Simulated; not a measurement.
# Run report: CH$_{4}$IInO, molecular dynamics (part 1 of 3)

The run: molecular dynamics of CH$_{4}$IInO. Method and program: RKS revPBE-d3bj/def2-SVP.

The geometry comes from this level: PBE0-D4/def2-TZVP. Figures and captions count atoms from 1; the log counts them from 0 in places.

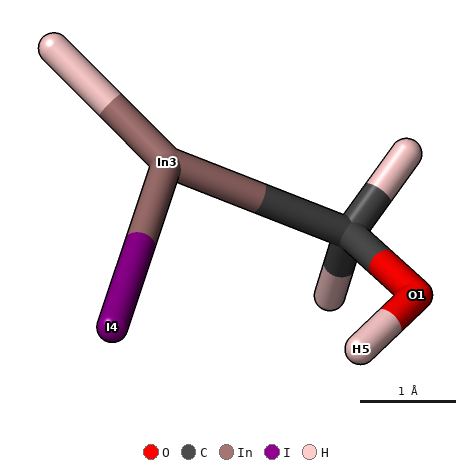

Figure 1. The input geometry (stick view, seen at a tilt; atoms are numbered from 1 in the order of the input). Sticks mark near contacts. Bond lengths as drawn: C–H 1.09 to 1.10 Å, C–In 2.18 Å, C–O 1.40 Å, H–In 1.71 Å, H–O 0.97 Å and I–In 2.71 Å.

## Summary

- outcome: finished
- mean temperature over the second half: 525 K
- trajectory: 50 steps, 25 fs
- ensemble: nvt_langevin
- temperature in the input: 1000 K
- time step: 0.5 fs
- potential energy (last step): −16423.5159 eV
- mean-field energy (last step): −16423.1191 eV
- dispersion energy (last step): −0.3968 eV
- SCF solution under orbital rotations (last step): stable
- largest force (length of the vector) (last step): 2.193 eV/Å
- dipole moment (last step): 2.85 D
- hardware: 2 threads of Intel Xeon, 15 GiB of memory available, shared host
- wall time: 61 s (CPU time 2 min)
- peak memory: 0.41 GiB

## Remarks

So short a trajectory is not equilibrated. The logged temperature at the start can lie below the typed one, since it is counted over all degrees of freedom. The temperature stays far from the 1000 K of the thermostat over the second half: the run isn't equilibrated.

## The input
```yaml
crystal:
  periodic: [false, false, false]
  atoms:
    - {symbol: O, position_ang: [-0.283387, 1.648520, -0.093805]}
    - {symbol: C, position_ang: [0.348974, 0.671759, 0.685095]}
    - {symbol: In, position_ang: [0.381047, -1.260328, -0.315648]}
    - {symbol: I, position_ang: [-1.833866, -1.135650, -1.875693]}
    - {symbol: H, position_ang: [-1.086913, 1.279802, -0.482030]}
    - {symbol: H, position_ang: [-0.134254, 0.531566, 1.661526]}
    - {symbol: H, position_ang: [1.373830, 0.999916, 0.866584]}
    - {symbol: H, position_ang: [1.234569, -2.735576, -0.446028]}
basis:
  gaussian: {orbitals: def2-SVP}
hamiltonian: {xc: {name: revPBE}, dispersion: d3bj}
md: {timestep: 0.5 fs, n_steps: 50, ensemble: nvt_langevin, temperature: 1000, initial_velocities: maxwell_boltzmann, friction: 0.01, seed: 714}
```

Launched with:
```bash
dft run in.yaml --threads 2 --pin off --events-out ev --progress --plain --max-ram 4352MiB
```

## The program's output
```
Functional definition: revPBE
  name "revPBE"
  cite "Zhang & Yang, Phys. Rev. Lett. 80, 890 (1998) doi:10.1103/PhysRevLett.80.890"
  cite "Perdew, Burke & Ernzerhof, Phys. Rev. Lett. 77, 3865 (1996) doi:10.1103/PhysRevLett.77.3865"
  parameter kappa = 1.245
  parameter beta = 0.06672455060314922
  exchange = pbe_x(kappa = kappa, mu = beta*pi^2/3)
  correlation = pbe_c(beta = beta)
1165 factors; their error is unknown
mean field evaluation 1: about -16415.7448 eV, gradient 5.6e1 eV
mean field evaluation 2: about -16323.2255 eV, gradient 1.7e2 eV
mean field evaluation 4: about -16423.0657 eV, gradient 1.2e1 eV
mean field evaluation 8: about -16423.4528 eV, gradient 1.3e-1 eV
mean field evaluation 16: about -16423.4350 eV, gradient 1.7e-4 eV
mean field -16423.43501640 eV, -603.5501046486 hartree, gradient 5.1e-5 eV, S^2 0.000000; 0 other end points of the search recorded, 0 dependent functions left out
the calculation of the forces begins
reference -16423.43506786 eV, -603.5501065398 hartree; 32, 32 occupied and 68, 68 virtual orbitals, 1165 factors
md step     0: t =     0.00 fs  T =   875.0 K  F+E_penalty+E_count = -16423.84657954 eV  E_kin = 0.904820 eV  (27 SCF iters)
these checks for a lower state are left out or cut short: starts, cluster_reference, orbital_swaps, neighbouring_geometries, increment
1165 factors; their error is unknown
mean field -16423.42345505 eV, -603.5496797769 hartree, gradient 2.1e-5 eV, S^2 0.000000; 0 other end points of the search recorded, 0 dependent functions left out
the calculation of the forces begins
reference -16423.42350641 eV, -603.5496816642 hartree; 32, 32 occupied and 68, 68 virtual orbitals, 1165 factors
md step     1: t =     0.50 fs  T =   793.1 K  F+E_penalty+E_count = -16423.83409818 eV  E_kin = 0.820098 eV  (29 SCF iters, 3 dispersion substeps)
[... from here on the SCF iterations and repeated set-up lines of each step are left out, up to the last step ...]
md step     2: t =     1.00 fs  T =   765.4 K  F+E_penalty+E_count = -16423.77733376 eV  E_kin = 0.791524 eV  (29 SCF iters, 3 dispersion substeps)
md step     3: t =     1.50 fs  T =   634.7 K  F+E_penalty+E_count = -16423.70523009 eV  E_kin = 0.656350 eV  (29 SCF iters, 3 dispersion substeps)
md step     4: t =     2.00 fs  T =   551.3 K  F+E_penalty+E_count = -16423.64115928 eV  E_kin = 0.570051 eV  (29 SCF iters, 3 dispersion substeps)
md step     5: t =     2.50 fs  T =   539.2 K  F+E_penalty+E_count = -16423.58469217 eV  E_kin = 0.557544 eV  (29 SCF iters, 3 dispersion substeps)
md step     6: t =     3.00 fs  T =   492.3 K  F+E_penalty+E_count = -16423.53663461 eV  E_kin = 0.509096 eV  (29 SCF iters, 3 dispersion substeps)
md step     7: t =     3.50 fs  T =   449.7 K  F+E_penalty+E_count = -16423.49965043 eV  E_kin = 0.465026 eV  (30 SCF iters, 3 dispersion substeps)
md step     8: t =     4.00 fs  T =   410.8 K  F+E_penalty+E_count = -16423.47383944 eV  E_kin = 0.424818 eV  (30 SCF iters, 3 dispersion substeps)
md step     9: t =     4.50 fs  T =   393.5 K  F+E_penalty+E_count = -16423.46199184 eV  E_kin = 0.406886 eV  (30 SCF iters, 3 dispersion substeps)
md step    10: t =     5.00 fs  T =   360.1 K  F+E_penalty+E_count = -16423.46544904 eV  E_kin = 0.372329 eV  (30 SCF iters, 3 dispersion substeps)
md step    11: t =     5.50 fs  T =   364.6 K  F+E_penalty+E_count = -16423.48790622 eV  E_kin = 0.376989 eV  (29 SCF iters, 3 dispersion substeps)
md step    12: t =     6.00 fs  T =   424.7 K  F+E_penalty+E_count = -16423.52940628 eV  E_kin = 0.439196 eV  (29 SCF iters, 3 dispersion substeps)
md step    13: t =     6.50 fs  T =   489.6 K  F+E_penalty+E_count = -16423.58053341 eV  E_kin = 0.506279 eV  (30 SCF iters, 3 dispersion substeps)
md step    14: t =     7.00 fs  T =   519.3 K  F+E_penalty+E_count = -16423.62549473 eV  E_kin = 0.536982 eV  (30 SCF iters, 3 dispersion substeps)
md step    15: t =     7.50 fs  T =   588.4 K  F+E_penalty+E_count = -16423.64799619 eV  E_kin = 0.608439 eV  (29 SCF iters, 3 dispersion substeps)
md step    16: t =     8.00 fs  T =   560.7 K  F+E_penalty+E_count = -16423.63320644 eV  E_kin = 0.579841 eV  (29 SCF iters, 3 dispersion substeps)
md step    17: t =     8.50 fs  T =   507.4 K  F+E_penalty+E_count = -16423.57732600 eV  E_kin = 0.524698 eV  (29 SCF iters, 3 dispersion substeps)
md step    18: t =     9.00 fs  T =   405.7 K  F+E_penalty+E_count = -16423.49713168 eV  E_kin = 0.419507 eV  (28 SCF iters, 3 dispersion substeps)
md step    19: t =     9.50 fs  T =   343.3 K  F+E_penalty+E_count = -16423.42893698 eV  E_kin = 0.355038 eV  (29 SCF iters, 3 dispersion substeps)
md step    20: t =    10.00 fs  T =   347.5 K  F+E_penalty+E_count = -16423.40976509 eV  E_kin = 0.359308 eV  (31 SCF iters, 3 dispersion substeps)
md step    21: t =    10.50 fs  T =   391.8 K  F+E_penalty+E_count = -16423.46075403 eV  E_kin = 0.405145 eV  (29 SCF iters, 3 dispersion substeps)
md step    22: t =    11.00 fs  T =   454.7 K  F+E_penalty+E_count = -16423.55830830 eV  E_kin = 0.470212 eV  (29 SCF iters, 3 dispersion substeps)
md step    23: t =    11.50 fs  T =   554.1 K  F+E_penalty+E_count = -16423.65707014 eV  E_kin = 0.572970 eV  (29 SCF iters, 3 dispersion substeps)
md step    24: t =    12.00 fs  T =   699.2 K  F+E_penalty+E_count = -16423.73069470 eV  E_kin = 0.723037 eV  (29 SCF iters, 3 dispersion substeps)
md step    25: t =    12.50 fs  T =   716.4 K  F+E_penalty+E_count = -16423.75607827 eV  E_kin = 0.740861 eV  (29 SCF iters, 3 dispersion substeps)
md step    26: t =    13.00 fs  T =   693.1 K  F+E_penalty+E_count = -16423.72830788 eV  E_kin = 0.716745 eV  (30 SCF iters, 3 dispersion substeps)
md step    27: t =    13.50 fs  T =   623.5 K  F+E_penalty+E_count = -16423.66202374 eV  E_kin = 0.644711 eV  (29 SCF iters, 3 dispersion substeps)
md step    28: t =    14.00 fs  T =   524.9 K  F+E_penalty+E_count = -16423.57606881 eV  E_kin = 0.542823 eV  (29 SCF iters, 3 dispersion substeps)
md step    29: t =    14.50 fs  T =   446.4 K  F+E_penalty+E_count = -16423.49201724 eV  E_kin = 0.461575 eV  (29 SCF iters, 3 dispersion substeps)
md step    30: t =    15.00 fs  T =   367.6 K  F+E_penalty+E_count = -16423.42242637 eV  E_kin = 0.380125 eV  (29 SCF iters, 3 dispersion substeps)
md step    31: t =    15.50 fs  T =   327.8 K  F+E_penalty+E_count = -16423.37204905 eV  E_kin = 0.338980 eV  (30 SCF iters, 3 dispersion substeps)
md step    32: t =    16.00 fs  T =   311.0 K  F+E_penalty+E_count = -16423.34932525 eV  E_kin = 0.321554 eV  (30 SCF iters, 3 dispersion substeps)
md step    33: t =    16.50 fs  T =   370.2 K  F+E_penalty+E_count = -16423.36052385 eV  E_kin = 0.382857 eV  (31 SCF iters, 3 dispersion substeps)
md step    34: t =    17.00 fs  T =   446.3 K  F+E_penalty+E_count = -16423.40463159 eV  E_kin = 0.461529 eV  (30 SCF iters, 3 dispersion substeps)
md step    35: t =    17.50 fs  T =   497.7 K  F+E_penalty+E_count = -16423.46766249 eV  E_kin = 0.514681 eV  (31 SCF iters, 3 dispersion substeps)
md step    36: t =    18.00 fs  T =   567.3 K  F+E_penalty+E_count = -16423.53429241 eV  E_kin = 0.586607 eV  (30 SCF iters, 3 dispersion substeps)
md step    37: t =    18.50 fs  T =   603.9 K  F+E_penalty+E_count = -16423.59257288 eV  E_kin = 0.624530 eV  (28 SCF iters, 3 dispersion substeps)
md step    38: t =    19.00 fs  T =   646.7 K  F+E_penalty+E_count = -16423.63376850 eV  E_kin = 0.668758 eV  (30 SCF iters, 3 dispersion substeps)
md step    39: t =    19.50 fs  T =   683.3 K  F+E_penalty+E_count = -16423.64261137 eV  E_kin = 0.706541 eV  (30 SCF iters, 3 dispersion substeps)
md step    40: t =    20.00 fs  T =   576.1 K  F+E_penalty+E_count = -16423.60693200 eV  E_kin = 0.595743 eV  (30 SCF iters, 3 dispersion substeps)
md step    41: t =    20.50 fs  T =   528.4 K  F+E_penalty+E_count = -16423.54121931 eV  E_kin = 0.546445 eV  (29 SCF iters, 3 dispersion substeps)
md step    42: t =    21.00 fs  T =   484.4 K  F+E_penalty+E_count = -16423.46702994 eV  E_kin = 0.500905 eV  (29 SCF iters, 3 dispersion substeps)
md step    43: t =    21.50 fs  T =   449.0 K  F+E_penalty+E_count = -16423.41527844 eV  E_kin = 0.464314 eV  (29 SCF iters, 3 dispersion substeps)
md step    44: t =    22.00 fs  T =   422.7 K  F+E_penalty+E_count = -16423.41449715 eV  E_kin = 0.437083 eV  (30 SCF iters, 3 dispersion substeps)
md step    45: t =    22.50 fs  T =   492.2 K  F+E_penalty+E_count = -16423.45963265 eV  E_kin = 0.508928 eV  (31 SCF iters, 3 dispersion substeps)
md step    46: t =    23.00 fs  T =   546.7 K  F+E_penalty+E_count = -16423.51839935 eV  E_kin = 0.565348 eV  (30 SCF iters, 3 dispersion substeps)
md step    47: t =    23.50 fs  T =   594.9 K  F+E_penalty+E_count = -16423.56369102 eV  E_kin = 0.615153 eV  (30 SCF iters, 3 dispersion substeps)
md step    48: t =    24.00 fs  T =   612.6 K  F+E_penalty+E_count = -16423.57778384 eV  E_kin = 0.633529 eV  (30 SCF iters, 3 dispersion substeps)
md step    49: t =    24.50 fs  T =   590.6 K  F+E_penalty+E_count = -16423.55793414 eV  E_kin = 0.610733 eV  (30 SCF iters, 3 dispersion substeps)
these checks for a lower state are left out or cut short: starts, cluster_reference, orbital_swaps, neighbouring_geometries, increment
1165 factors; their error is unknown
mean field -16423.11903174 eV, -603.5384924265 hartree, gradient 2.4e-5 eV, S^2 0.000000; 0 other end points of the search recorded, 0 dependent functions left out
the calculation of the forces begins
reference -16423.11908421 eV, -603.5384943547 hartree; 32, 32 occupied and 68, 68 virtual orbitals, 1165 factors
1165 factors; their error is unknown
mean field evaluation 416: about -16423.1409 eV, gradient 5.8e-1 eV
mean field -16423.11903174 eV, -603.5384924265 hartree, gradient 2.4e-5 eV, S^2 0.000000; 1 other end points of the search recorded, 0 dependent functions left out
the calculation of the forces begins
reference -16423.11908421 eV, -603.5384943547 hartree; 32, 32 occupied and 68, 68 virtual orbitals, 1165 factors
md step    50: t =    25.00 fs  T =   538.4 K  F+E_penalty+E_count = -16423.51580891 eV  E_kin = 0.556760 eV  (28 SCF iters, 3 dispersion substeps)
```

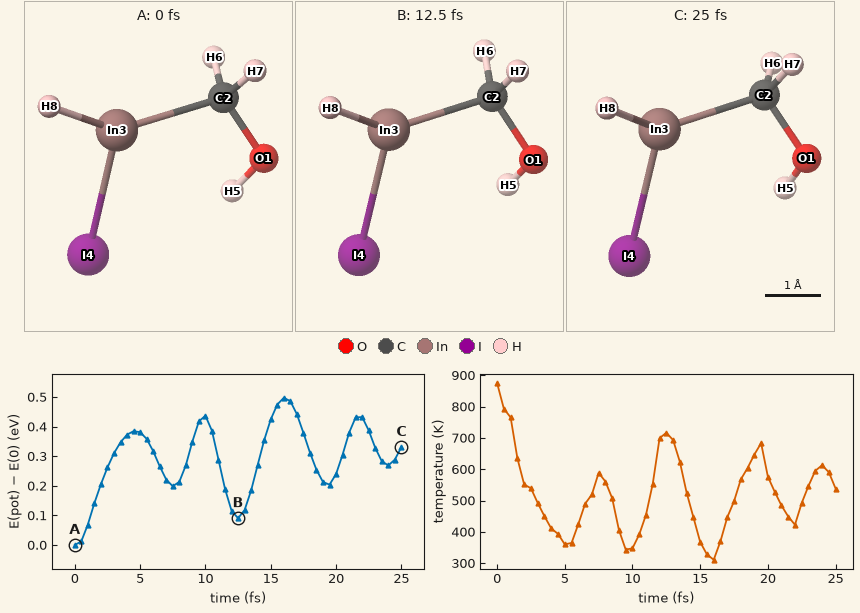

Figure 2. Frames of the molecular dynamics (ball-and-stick, seen at a tilt) above the curves, on which the letters mark them. The trajectory kept here has 51 frames over 25 fs. The temperature starts at 875 K, ranges from 311 to 875 K and averages 525 K over the second half. The potential energy ends 0.331 eV above its first value. After an unweighted best fit of the last frame on the first, the root-mean-square displacement is 0.24 Å, and H6 has moved furthest (0.40 Å).

```
Total energy: -16423.51586138 eV, -603.5530756467 hartree
Atom 0 at    -0.180071     1.601502    -0.032488 Å, force    -1.632106     0.198105    -1.450863 eV/Å
Atom 1 at     0.273951     0.583980     0.823177 Å, force    -0.530170     1.443764     1.452583 eV/Å
Atom 2 at     0.427423    -1.287929    -0.356378 Å, force     0.135211    -0.583232    -0.070380 eV/Å
Atom 3 at    -1.876698    -1.101104    -1.902200 Å, force     0.083712    -0.079715     0.006588 eV/Å
Atom 4 at    -1.178647     1.461076    -0.237774 Å, force     1.977405     0.026895     0.416050 eV/Å
Atom 5 at    -0.367324     0.763598     1.779571 Å, force     1.125901    -1.390090    -0.593259 eV/Å
Atom 6 at     1.360654     0.817104     1.035189 Å, force    -0.624709    -0.062684     0.150339 eV/Å
Atom 7 at     1.691028    -2.542625    -0.753539 Å, force    -0.535244     0.446956     0.088943 eV/Å
Dipole moment:     0.292897    -0.028150     0.514487 e Å
```

## Trajectory as extended XYZ (Å, eV, eV/Å), 51 frames, from step=0 to step=50
```
8
Properties=species:S:1:pos:R:3:forces:R:3 step=0 time_fs=0.0 energy=-16423.84658 temperature=875.0
O    -0.2834    1.6485   -0.0938    0.5045   0.5818  -0.0431
C     0.3490    0.6718    0.6851   -0.3747   0.3472  -0.2734
In    0.3810   -1.2603   -0.3156    0.2743  -0.2118   0.0933
I    -1.8339   -1.1357   -1.8757   -0.3725   0.0258  -0.2600
H    -1.0869    1.2798   -0.4820   -0.5957  -0.3105  -0.1987
H    -0.1343    0.5316    1.6615   -0.2176  -0.1940   0.6011
H     1.3738    0.9999    0.8666    0.6082   0.1112   0.1377
H     1.2346   -2.7356   -0.4460    0.1735  -0.3497  -0.0569
8
Properties=species:S:1:pos:R:3:forces:R:3 step=1 time_fs=0.5 energy=-16423.83410 temperature=793.1
O    -0.2836    1.6449   -0.0933    1.2827   0.8632   0.4143
C     0.3468    0.6644    0.6857   -0.7039   0.3787   0.5624
In    0.3819   -1.2606   -0.3155    0.3194  -0.3986   0.0280
I    -1.8345   -1.1342   -1.8762   -0.3609   0.0145  -0.2570
H    -1.0803    1.3041   -0.4817   -1.2874  -0.6902  -0.5046
H    -0.1491    0.5135    1.6966    0.2802   0.0040  -0.3790
H     1.3782    0.9978    0.8589    0.3790   0.0330   0.1744
H     1.2494   -2.7428   -0.4530    0.0909  -0.2046  -0.0384
8
Properties=species:S:1:pos:R:3:forces:R:3 step=2 time_fs=1.0 energy=-16423.77733 temperature=765.4
O    -0.2834    1.6411   -0.0930    1.8915   1.0498   0.7847
C     0.3446    0.6573    0.6864   -0.8935   0.4368   1.1649
In    0.3829   -1.2607   -0.3155    0.3705  -0.5869  -0.0343
I    -1.8349   -1.1326   -1.8768   -0.3505   0.0053  -0.2538
H    -1.0768    1.3258   -0.4831   -1.8168  -0.9638  -0.7358
H    -0.1630    0.4966    1.7298    0.6477   0.1658  -1.1156
H     1.3829    0.9961    0.8515    0.1453  -0.0485   0.2091
H     1.2654   -2.7503   -0.4614    0.0059  -0.0586  -0.0191
8
Properties=species:S:1:pos:R:3:forces:R:3 step=3 time_fs=1.5 energy=-16423.70523 temperature=634.7
O    -0.2826    1.6367   -0.0925    2.2011   1.1227   0.9968
C     0.3427    0.6508    0.6874   -0.9257   0.5120   1.5775
In    0.3837   -1.2608   -0.3156    0.4297  -0.7745  -0.0935
I    -1.8353   -1.1310   -1.8775   -0.3431  -0.0010  -0.2513
H    -1.0775    1.3440   -0.4859   -2.0600  -1.0993  -0.8287
H    -0.1740    0.4801    1.7592    0.8981   0.2961  -1.6341
H     1.3892    0.9951    0.8452   -0.1205  -0.1412   0.2321
H     1.2812   -2.7588   -0.4712   -0.0797   0.0852   0.0011
```
